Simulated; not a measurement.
# Al(100) (Fm-3m bulk, slab 6 Å thick) with one adsorbed K in a 2 × 2 cell: simulated STM, part 2 of 4

Aim: relax Al(100) (Fm-3m bulk, slab 6 Å thick) with one adsorbed K in a 2 × 2 cell, then simulate its STM images at several biases, and see how charge moves on adsorption.

DFT PBE, scalar-relativistic, plane waves, PAW. The steps go on from the part before.

**3. Densities by energy window**

The windows are in eV from the zero of bias; a denser mesh resolves them.

The input, input.yaml:

```yaml
crystal:
  lattice:
    - [5.72467994, 0.0, 0.0]
    - [0.0, 5.72467994, 0.0]
    - [0.0, 0.0, 26.6119398463]
  atoms:
    - { symbol: Al, position: [0.25, 0.25, 0.3381940607] }
    - { symbol: Al, position: [0.25, 0.75, 0.3381940607] }
    - { symbol: Al, position: [0.75, 0.25, 0.3381940607] }
    - { symbol: Al, position: [0.75, 0.75, 0.3381940607] }
    - { symbol: Al, position: [0.0, 0.0, 0.4142493968] }
    - { symbol: Al, position: [0.0, 0.5, 0.4142493968] }
    - { symbol: Al, position: [0.5, 0.0, 0.4142493968] }
    - { symbol: Al, position: [0.5, 0.5, 0.4142493968] }
    - { symbol: Al, position: [0.25, 0.25, 0.4933654054] }
    - { symbol: Al, position: [0.25, 0.75, 0.4932118732] }
    - { symbol: Al, position: [0.75, 0.25, 0.4932118732] }
    - { symbol: Al, position: [0.75, 0.75, 0.4931080981] }
    - { symbol: Al, position: [-0.0015697778, -0.0015697778, 0.5712331971] }
    - { symbol: Al, position: [-0.0015697778, 0.5015697778, 0.5712331971] }
    - { symbol: Al, position: [0.5015697778, -0.0015697778, 0.5712331971] }
    - { symbol: Al, position: [0.5015697778, 0.5015697778, 0.5712331971] }
    - { symbol: K, position: [0.25, 0.25, 0.677418319] }
basis:
  ecutwfc: 420
  fft_grid_basis: typed
kpoints:
  mp_grid: { grid: [10, 10, 1] }
hamiltonian:
  xc: pbe
scf:
  occupations: { method: gaussian, width: 0.1 }
output:
  forces: true
  eigenvalues: true
  band_densities:
    - { e_range: [-2.0, -1.0] }
    - { e_range: [-1.0, -0.5] }
    - { e_range: [-0.5, -0.25] }
    - { e_range: [-0.25, 0.0] }
    - { e_range: [0.0, 0.25] }
    - { e_range: [0.25, 0.5] }
  band_residual_tolerance: 1.0e-05
  write_potential: true
  elf: true
  write_density: true
  volumetric_format: npy
efield:
  axis: 3
  dipole_correction: true
  ramp_width: 0.04
checkpoint:
  read: start.run
  write: ck
  compress: false
  write_wavefunctions: false
  write_every: 100000
```

The run is started by

```sh
$ dft run input.yaml --threads 4 --pin off --max-ram 5898MiB --backend cpu --events-out ev --progress --plain --runs-dir out
```

Log:

```text
Warning: checkpoint.read: spin treatment differs: saved collinear, current unpolarized; the saved charge density seeds this run and the saved magnetisation is not carried: this deck is unpolarised; the saved density holds an absolute magnetisation of 4.7e-2 μB; saved orbitals and DFT+U occupations are not carried; the saved PAW projector densities are carried summed over spin
Warning: checkpoint.read: the saved run's efield ramp began at efield.ramp_position = 0.980000, but the saved density leaves too little vacuum round it, so this run places its ramp from its own atoms (work_function.ramp_position in the report). The Fermi level and the eigenvalues can then be counted from another zero than the saved run's; to compare levels, type one efield.ramp_position in both inputs.
Warning: RAYON_NUM_THREADS=4 ignored (pool sized by the plan → 4); use --threads N
Engine: dft, x86_64-unknown-linux-gnu
Pseudopotentials: kind: paw
Pseudopotential: Al, paw, valence charge 3, recommended cutoff 420 eV (normal), Al.paw
Pseudopotential: K, paw, valence charge 9, recommended cutoff 420 eV (normal), K.paw
Functional definition: PBE
  parameter kappa = 0.804
  parameter beta = 0.06672455060314922
  exchange = pbe_x(kappa = kappa, mu = beta*pi^2/3)
  correlation = pbe_c(beta = beta)
Crystal: 17 atoms, lattice volume = 872.125 Å³
Basis set: ecut = 420 eV, 17093 PW (Γ), exchange–correlation on 80×80×360 points (8 copies of the dense FFT grid, shifted against one another)
Bands: 46, of which v1, the nominal top of the filled ones, is band 29 counted from 1 (28 counted from 0)
Symmetry: 8 space group operations
Space group: P4mm (ITA 99), of the structure as read, at distance tolerance 9.6e-5 Å
k-points: 21 of 100
Non-local potential: Al, projectors of the file, l = 0: 2, l = 1: 2, l = 2: 1
Non-local potential: K, projectors of the file, l = 0: 3, l = 1: 2, l = 2: 2
PAW form: soft (Blöchl's): semilocal exchange-correlation on the pseudo side does not see the compensation charge
PAW one-centre angular grid: Al, 110 points (default); XC on 64 Gauss nodes
PAW one-centre angular grid: K, 110 points (default); XC on 64 Gauss nodes
Initial density: read from a saved state, or passed on in memory by an earlier SCF of this step, an earlier step, the calling program or the single point that the run made first
Initial wavefunctions: pseudopotential atomic-orbital guess
Functional: x = pbe(κ = 0.804, μ = 0.2195149727645171), c = pbe(β = 0.06672455060314922)
iter 1 solved again at ethr=1.96e-4 eV; its pass at ethr=3.10e-3 eV (dr2=1.12e-1 eV) is discarded
SCF iter   1: F=—  HF=-10134.495399 eV  |F-HF|=—  |Δ(HF+E_count)|=         —  Δρ=1.14e-3  dr2=1.18e-1  ethr=1.96e-4  p=0.453 e·Å  D=9.39e-2 V/Å  ΔV_dip=-2.50 eV  dr2_dipole=2.04e-3  V_vac-E_F(+/−)=1.79/4.29 eV  ⟨swp⟩=1.9  Hψ=9541  notcnv=0
efield: sawtooth ramp at fractional position 0.9878 (placed from the atoms, in the widest stretch of the axis that holds none; the zero of the levels goes with the place), width 0.0400; the density the first Hamiltonian is built on has a dipole p = 0.453 e·Å; the dipole correction subtracts the counter field D = 9.39e-2 V/Å, which shifts the + side's vacuum level by -2.50 eV against the − side's; the planar-averaged density in the ramp window peaks in size at 5.8e-6 e/Å³
preconditioner: auto → LDOS  [metal: Δε(μ)=0.043 eV  Ē_g=5.759 eV  σ=0.100 eV  W_gap=0.23  n_scr=86 (ndim 8)  ℏωp=8.8 eV  f_vac=0.530  D(μ)=6.47/eV (n_scr^D=20)  β→1.0]
SCF iter   2: F=—  HF=-10134.479788 eV  |F-HF|=—  |Δ(HF+E_count)|=   1.56e-2  Δρ=4.90e-4  dr2=3.69e-2  ethr=1.96e-4  p=0.442 e·Å  D=9.16e-2 V/Å  ΔV_dip=-2.44 eV  dr2_dipole=5.99e-3  V_vac-E_F(+/−)=1.84/4.28 eV  ⟨swp⟩=2.3  Hψ=1490  notcnv=0
SCF iter   3: F=—  HF=-10134.478269 eV  |F-HF|=—  |Δ(HF+E_count)|=   1.52e-3  Δρ=7.79e-5  dr2=7.93e-4  ethr=6.47e-5  p=0.443 e·Å  D=9.19e-2 V/Å  ΔV_dip=-2.44 eV  dr2_dipole=3.59e-4  V_vac-E_F(+/−)=1.85/4.29 eV  ⟨swp⟩=2.1  Hψ=1282  notcnv=0
SCF iter   4: F=—  HF=-10134.478384 eV  |F-HF|=—  |Δ(HF+E_count)|=   1.16e-4  Δρ=3.44e-5  dr2=1.30e-4  ethr=1.39e-6  p=0.442 e·Å  D=9.17e-2 V/Å  ΔV_dip=-2.44 eV  dr2_dipole=1.03e-4  V_vac-E_F(+/−)=1.86/4.30 eV  ⟨swp⟩=2.0  Hψ=1509  notcnv=0
SCF iter   5: F=—  HF=-10134.478369 eV  |F-HF|=—  |Δ(HF+E_count)|=   1.57e-5  Δρ=1.31e-5  dr2=1.36e-5  ethr=2.27e-7  p=0.441 e·Å  D=9.14e-2 V/Å  ΔV_dip=-2.43 eV  dr2_dipole=6.09e-6  V_vac-E_F(+/−)=1.86/4.29 eV  ⟨swp⟩=1.9  Hψ=1296  notcnv=0
SCF iter   6: F=—  HF=-10134.479192 eV  |F-HF|=—  |Δ(HF+E_count)|=   8.23e-4  Δρ=6.86e-6  dr2=2.89e-6  ethr=2.38e-8  p=0.440 e·Å  D=9.13e-2 V/Å  ΔV_dip=-2.43 eV  dr2_dipole=1.40e-6  V_vac-E_F(+/−)=1.86/4.29 eV  ⟨swp⟩=2.4  Hψ=1583  notcnv=0
SCF iter   7: F=—  HF=-10134.479192 eV  |F-HF|=—  |Δ(HF+E_count)|=   1.40e-7  Δρ=4.03e-6  dr2=3.58e-7  ethr=5.07e-9  p=0.440 e·Å  D=9.12e-2 V/Å  ΔV_dip=-2.43 eV  dr2_dipole=1.76e-7  V_vac-E_F(+/−)=1.87/4.29 eV  ⟨swp⟩=2.1  Hψ=1232  notcnv=0
SCF iter   8: F=-10134.479192 eV  HF=-10134.479192 eV  |F-HF|=2.25e-8  |Δ(HF+E_count)|=  9.30e-10  Δρ=1.37e-6  dr2=8.18e-8  ethr=1.75e-10  p=0.440 e·Å  D=9.12e-2 V/Å  ΔV_dip=-2.43 eV  dr2_dipole=1.15e-8  V_vac-E_F(+/−)=1.87/4.29 eV  ⟨swp⟩=34.2  Hψ=11611  notcnv=0
SCF 1 converged in 8 iterations: F = -10134.479192 eV  dr2 = 8.18e-8
WARN: The output density's exchange-correlation potential varies sharply where the density is thin. Do not read a vacuum level from v_tot or v_xc, or from such a field of the output density. On a cell that repeats whose density bears no net charge and no dipole along the vacuum's axis use v_es (v_loc + v_h of the components); under efield.dipole_correction with no amplitude use v_es + v_field, which holds any external_charges[].barrier, or the levels of the report's work_function block, which leave it out; under a non-zero efield.amplitude the vacuum is tilted and has no level; on a cell that repeats and bears such a dipole with no correction it is tilted too, and efield.dipole_correction with no amplitude gives each side of its ramp a level where efield: is served; in a cell that repeats whose density bears a net charge (total_charge, or a fill off its count) it is curved and has none; of a slab under crystal.periodic whose density bears no net charge use v_es, which has a level on each side, short of where the two are joined; of another it falls or rises all the way out and has none; of a slab beside external_charges read slab_vacuum_level instead, which it has where they leave it neutral. The grid or the basis barely resolves most such structure, and the values can differ between equally converged runs; as a rule a tighter scf.convergence.dr2_threshold does not remove it. Where the density itself ripples (under the LDA too) a higher basis.ecutwfc lessens it. The files hold the spikes' plane waves up to the density's cutoff. Files: v_tot_of_output_density and the like, and their columns of v_z.tsv (output.write_potential); v_xc_of_output_density and the like, and their columns of v_comp_z.tsv (output.write_potential_components). Measured: with its Gaussian average of σ = 0.25 Å subtracted twice, the exchange-correlation potential is over 0.1 eV at 140 of the grid points where the equally averaged density (valence and model cores) is under 1e-3 e/Å³, and 0.332 eV at the most among them, at an averaged density of 3.2e-8 e/Å³. The input density's (outcome.potential() and, of a run that writes arrays, v_tot and v_xc) is over 0.1 eV, so measured, at 2 points of its own thin density, 0.131 eV at the most. See output.write_potential in the manual, Limitations
SCF converged after 8 iterations
Free energy (F): -10134.479192 eV
Harris-Foulkes:  -10134.479192 eV  (|F-HF|=2.25e-8)
Internal energy: -10134.445831 eV  (E = F + TS)
E sigma→0 (E₀):  -10134.462512 eV
Entropy (-TS):   -0.033361 eV (-1.962 meV/atom)
Fermi energy:    0.690019 eV
Dipole field:    D = 0.091259 V/Å  (p = 0.439838 e·Å, saw-weighted, corrected)
Work function:   Φ+ = 1.8652 eV   Φ− = 4.2939 eV
Levels:          The Fermi level and band energies are counted from a zero that moves with the ramp; work functions are not
--- Per-component energies (eV) ---
  E_band       = -314.070967
  E_kinetic    = 594.449009
  E_local      = -15085.083656  (includes V_loc(G=0)·N_el)
  E_nonlocal   = 180.187848
  E_hartree    = 7345.435991
  E_xc         = -757.641530
  E_vxc        = -610.445198  (∫ρ·V_xc dr)
  E_paw        = -8258.155461  (= ΣΔE_a)
  E_vpaw       = -86.622663  (= ΣTr[D̂ρ^β])
  E_aug_tail   = -0.000037  (compensation charges beyond the density's cutoff)
  E_efield     = 0.020070  (sawtooth field / dipole correction)
  E_vefield    = 2.578914  (∫n·V_field dr)
  E_ewald      = 5846.341936
  E_smearing   = -0.033361  (= −TS)
  E_closure    = -0.000000  (closes the sum)
  Σ components = -10134.479192   (vs F -10134.479192, Δ=0.00e0)
--- Forces (eV/Å), atoms counted from 1 ---
  atom   1  Al    -0.00000000     0.00000000    -0.06873037
  atom   2  Al     0.00000000     0.00000000    -0.07698925
  atom   3  Al    -0.00000000     0.00000000    -0.07698925
  atom   4  Al     0.00000000     0.00000000    -0.08151683
  atom   5  Al    -0.00313035    -0.00313035     0.23194110
  atom   6  Al    -0.00313035     0.00313035     0.23194110
  atom   7  Al     0.00313035    -0.00313035     0.23194110
  atom   8  Al     0.00313035     0.00313035     0.23194110
  atom   9  Al     0.00000000     0.00000000    -0.05394043
  atom  10  Al     0.00000000     0.00000000    -0.05798070
  atom  11  Al     0.00000000     0.00000000    -0.05798070
  atom  12  Al    -0.00000000     0.00000000    -0.06195426
  atom  13  Al    -0.00456971    -0.00456971    -0.11701789
  atom  14  Al    -0.00456971     0.00456971    -0.11701789
  atom  15  Al     0.00456971    -0.00456971    -0.11701789
  atom  16  Al     0.00456971     0.00456971    -0.11701789
  atom  17  K     -0.00000000     0.00000000     0.07623408
  max |Σ_I F_I| component: 1.55e-4 eV/Å
--- Band table (eV; the first three rows and the last of 21) ---
  k-point 0: bands = ["-31.5094", "-15.0055", "-15.0055", "-15.0023", "-9.7698", "-8.5267", "-6.4196", "-5.3455", "-5.3423", "-5.3310", "-5.3310", "-4.1344", "-4.1344", "-4.1254", "-4.1129", "-3.7812", "-2.1114", "-2.1114", "-2.0652", "-2.0474", "-1.6150", "-1.6150", "-1.5597", "-0.4829", "-0.4829", "-0.3110", "-0.2756", "0.4420", "0.4420", "0.5150", "0.5498", "0.5541", "0.9655", "1.0010", "1.4972", "1.4972", "1.7218", "2.5730", "2.6085", "2.7308", "2.7541", "2.7541", "2.7685", "2.9906", "3.4607", "3.9368"]
  k-point 1: bands = ["-31.5094", "-15.0058", "-15.0054", "-15.0023", "-9.7248", "-8.4821", "-6.3754", "-6.1684", "-5.3004", "-5.2875", "-4.9590", "-4.4158", "-4.0912", "-4.0759", "-3.7376", "-3.2276", "-2.8856", "-2.0690", "-2.0137", "-1.9993", "-1.9921", "-1.5184", "-1.2278", "-0.8449", "-0.8367", "-0.2347", "0.1614", "0.1928", "0.4819", "0.5671", "0.5941", "1.1382", "1.1383", "1.2076", "1.3977", "1.4316", "1.7646", "2.1263", "2.6160", "2.7157", "2.7905", "3.0998", "3.2757", "3.4486", "3.5334", "3.7034"]
  k-point 2: bands = ["-31.5094", "-15.0067", "-15.0054", "-15.0021", "-9.5899", "-8.3482", "-6.9168", "-6.2430", "-5.6974", "-5.1700", "-5.1571", "-3.9616", "-3.9464", "-3.6277", "-3.6036", "-3.4252", "-2.6343", "-2.6229", "-2.2351", "-1.9415", "-1.8859", "-1.4572", "-1.4452", "-1.3913", "-1.0757", "-0.1244", "0.5124", "0.5703", "0.6209", "0.7031", "0.7171", "1.0397", "1.0446", "1.0703", "1.8901", "2.2423", "2.2705", "2.5076", "2.7403", "2.8385", "2.8793", "2.9399", "3.0487", "3.3584", "3.6358", "4.0480"]
  k-point 20: bands = ["-31.5093", "-15.0087", "-15.0087", "-15.0013", "-7.5461", "-7.5352", "-7.5352", "-7.5277", "-6.3265", "-6.3084", "-6.3084", "-6.2996", "-4.2326", "-4.2300", "-4.2260", "-4.2260", "-1.6427", "-1.6219", "-1.6219", "-1.5888", "0.4488", "0.4488", "0.4489", "0.4633", "0.5089", "0.5089", "0.5157", "0.5391", "1.5772", "1.5788", "1.5788", "1.6053", "1.8574", "1.8719", "1.8719", "1.8768", "2.6263", "2.7328", "2.7328", "2.9170", "3.1157", "3.1160", "3.1249", "3.1249", "3.5124", "3.5124"]
--- Band densities, each state counted as filled ---
  window                                       electrons  max residual (eV)  cut levels
  e_range: [-2, -1]                             7.260000             2.5e-9           0
  e_range: [-1, -0.5]                           3.940000             2.8e-9           0
  e_range: [-0.5, -0.25]                        1.520000             2.6e-9           0
  e_range: [-0.25, 0]                           2.180000             5.6e-9           0
  e_range: [0, 0.25]                            1.920000             4.2e-6           0
  e_range: [0.25, 0.5]                          2.000000             3.1e-6           0
```

It took 13 s on 4 threads of AMD EPYC 9R45 (Zen 5), shared host; peak memory 1.7 GiB.

This gives work function 1.87 eV (top face), 4.29 eV (bottom face); dipole along +c 0.440 e·Å per cell.

band_densities.tsv:

```
# window	n_electrons	max_residual_ev	n_cut_levels
# fermi_ev = 0.690019
# range_zeros_ev = 0.690019
# range_zeros_ev: from where a range's energies are measured, in spin up and in spin down where the run solves two channels
e_range_-2_-1	7.260000	2.539e-9	0
e_range_-1_-0.5	3.940000	2.845e-9	0
e_range_-0.5_-0.25	1.520000	2.583e-9	0
e_range_-0.25_0	2.180000	5.595e-9	0
e_range_0_0.25	1.920000	4.224e-6	0
e_range_0.25_0.5	2.000000	3.127e-6	0
```

**4. Tersoff–Hamann images**

Images follow the Tersoff–Hamann model: the current is the local density of the sample's states between the Fermi level and the bias, at the tip's centre.

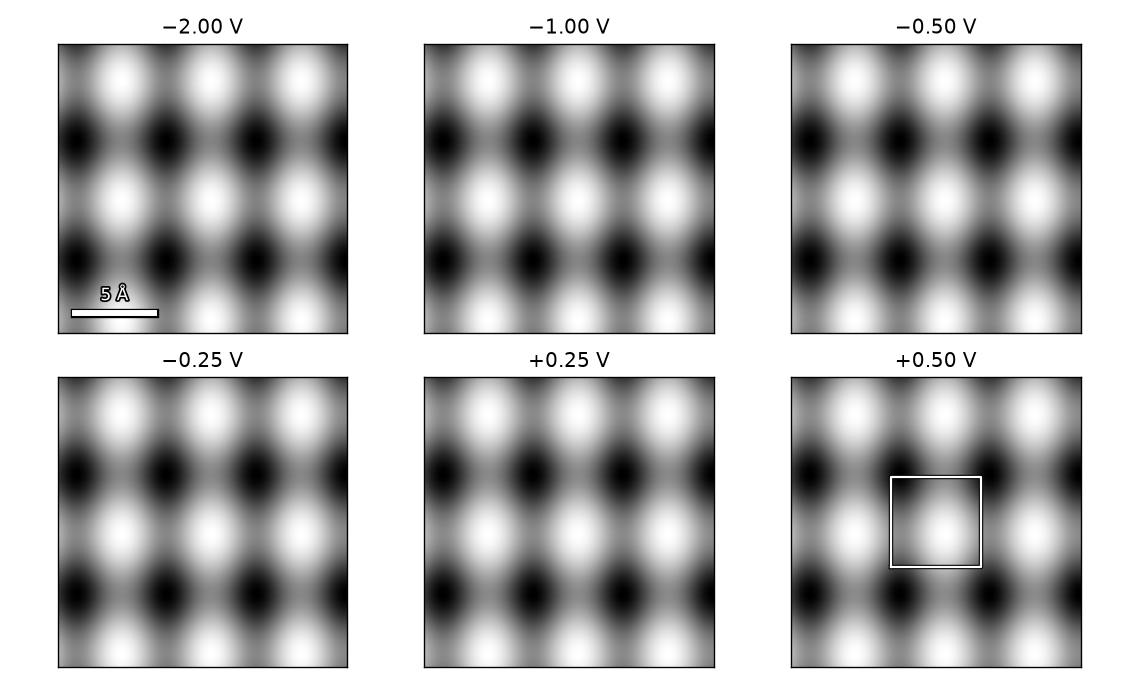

Constant-current images of Al(100) (Fm-3m bulk, slab 6 Å thick) with one adsorbed K in a 2 × 2 cell at 6 sample biases, each on its own colour scale; the last shows the surface cell.

How do the images change with bias?

| bias | set point (e/Å³) | corrugation | brightest over |
| --- | --- | --- | --- |
| −2.00 V | 5.0 × 10⁻⁴ | 60 pm | adsorbed K atom |
| −1.00 V | 4.9 × 10⁻⁴ | 59 pm | adsorbed K atom |
| −0.50 V | 4.8 × 10⁻⁴ | 56 pm | adsorbed K atom |
| −0.25 V | 4.8 × 10⁻⁴ | 56 pm | adsorbed K atom |
| +0.25 V | 8.4 × 10⁻⁴ | 61 pm | adsorbed K atom |
| +0.50 V | 1.9 × 10⁻³ | 65 pm | adsorbed K atom |

The slab has states at the Fermi level, though not all of them need reach the top face. Its work function (top face) is 1.87 eV.

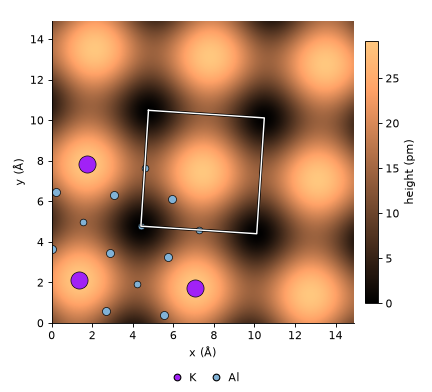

Constant-current image at a set point of 1.7 × 10⁻⁴ e/Å³, bias −0.25 V (filled states); exposed atoms are drawn over one corner and one cell is outlined.

The brightest spots lie over the adsorbed K atom; the darkest points are over the Al atoms about 2.1 Å below the slab's top atoms away from the adsorbate. The corrugation is 29 pm at a mean tip height of 4.5 Å.

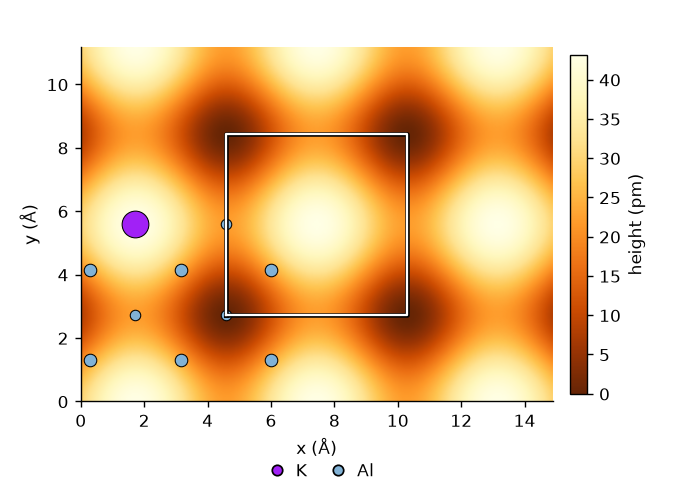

Constant-current image at a set point of 5.1 × 10⁻⁴ e/Å³, bias +0.25 V (empty states); exposed atoms are drawn over one corner and one cell is outlined.

The brightest spots lie over the adsorbed K atom; the darkest points are over the Al atoms about 2.1 Å below the slab's top atoms away from the adsorbate. The corrugation is 43 pm at a mean tip height of 4.0 Å.

(Part 2 of 4 ends here.)
